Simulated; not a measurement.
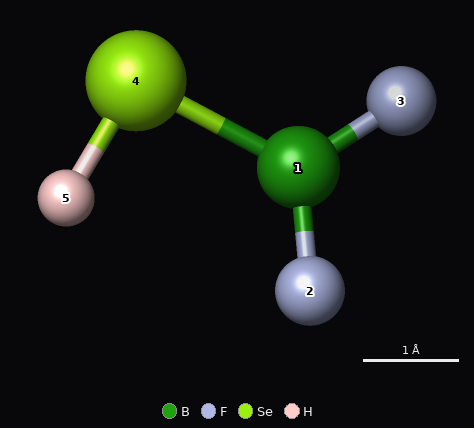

*The structure (ball-and-stick view, seen at a tilt; atoms are numbered from 1 in the order of the input).*

Single-point calculation, with input and output: BHSeF$_{2}$

BHSeF$_{2}$, computed with RKS CAM-B3LYP-D4/def2-TZVPP.

The geometry comes from this level: PBE0-D4/def2-TZVP.

The input
```yaml
crystal:
  periodic: [false, false, false]
  atoms:
    - {symbol: B, position_ang: [-1.195547, -0.192741, -0.163613]}
    - {symbol: F, position_ang: [-1.029331, -0.842616, -1.296497]}
    - {symbol: F, position_ang: [-1.418751, 1.104289, -0.211843]}
    - {symbol: Se, position_ang: [-1.124041, -1.071463, 1.565449]}
    - {symbol: H, position_ang: [-0.867212, -2.390181, 0.975949]}
basis:
  gaussian: {orbitals: def2-TZVPP}
hamiltonian: {xc: {name: CAM-B3LYP}, dispersion: d4}
```

Run on 8 threads of Intel Xeon @ 2.50GHz, 31 GiB of memory available, shared host.

Launch command:
```bash
dft run in.yaml --threads 8 --pin off --events-out ev --progress --plain --max-ram 19148MiB
```

Log
```
Functional definition: CAM-B3LYP
  name "CAM-B3LYP"
  cite "Yanai, Tew & Handy, Chem. Phys. Lett. 393, 51 (2004) doi:10.1016/j.cplett.2004.06.011"
  cite "Iikura, Tsuneda, Yanai & Hirao, J. Chem. Phys. 115, 3540 (2001) doi:10.1063/1.1383587"
  cite "Becke, Phys. Rev. A 38, 3098 (1988) doi:10.1103/PhysRevA.38.3098"
  cite "Lee, Yang & Parr, Phys. Rev. B 37, 785 (1988) doi:10.1103/PhysRevB.37.785"
  cite "Vosko, Wilk & Nusair, Can. J. Phys. 58, 1200 (1980) doi:10.1139/p80-159"
  parameter alpha = 0.19
  parameter beta = 0.46
  parameter omega = 0.33/bohr
  parameter ac = 0.81
  # Exact exchange under (alpha + beta erf(omega r))/r, Becke's under what is left of 1/r.
  exchange = (1 - alpha - beta)*b88_x + beta*b88_x_sr(omega) + alpha*exact_x + beta*exact_x_lr(omega)
  correlation = (1 - ac)*vwn5_c + ac*lyp_c
949 factors; their error is unknown
194 factors; integrals over basis functions are off by at most 1.6e-5 eV
mean field evaluation 1: about -71481.7734 eV, gradient 4.0e1 eV
mean field evaluation 2: about -71480.7418 eV, gradient 5.2e1 eV
mean field evaluation 4: about -71484.0221 eV, gradient 6.8e-1 eV
mean field evaluation 8: about -71484.3501 eV, gradient 3.3e-1 eV
mean field evaluation 16: about -71484.3502 eV, gradient 3.4e-5 eV
mean field -71484.35023717 eV, -2627.0014173831 hartree, gradient 3.4e-5 eV, S^2 0.000000; 0 other end points of the search recorded, 0 dependent functions left out
reference -71484.35034190 eV, -2627.0014212319 hartree; 29, 29 occupied and 126, 126 virtual orbitals, 949 factors
Total energy: -71484.42588252 eV, -2627.0041972986 hartree
```

Results in brief

| quantity | value |
| --- | --- |
| outcome | converged |
| total energy | −71484.4259 eV |
| mean-field energy | −71484.3503 eV |
| dispersion energy | −0.0755 eV |
| SCF solution under orbital rotations | stable |
| wall time | 1.2 s (CPU time 7.1 s) |
| peak memory | 0.52 GiB |
